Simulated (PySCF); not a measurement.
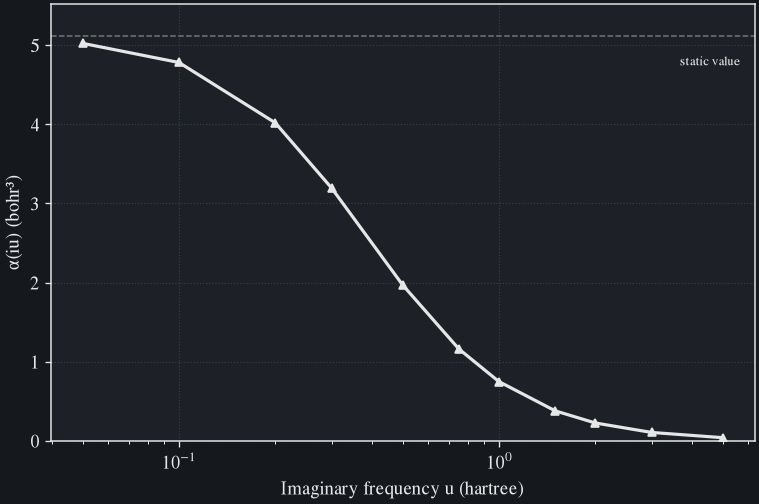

Dipole polarisability at imaginary frequency of neutral hydrogen (1s). Coupled response at the PBE0 level; PySCF, def2-QZVPPD, non-relativistic, unrestricted single determinants, no spin-orbit coupling.

Describe the response.

The static dipole polarisability is 5.11 bohr³ (the recommended value is 4.51); α(iu) falls to half of it near u = 0.39 hartree. The Casimir–Polder integral gives C₆ = 7.73 hartree bohr⁶ for two such species.
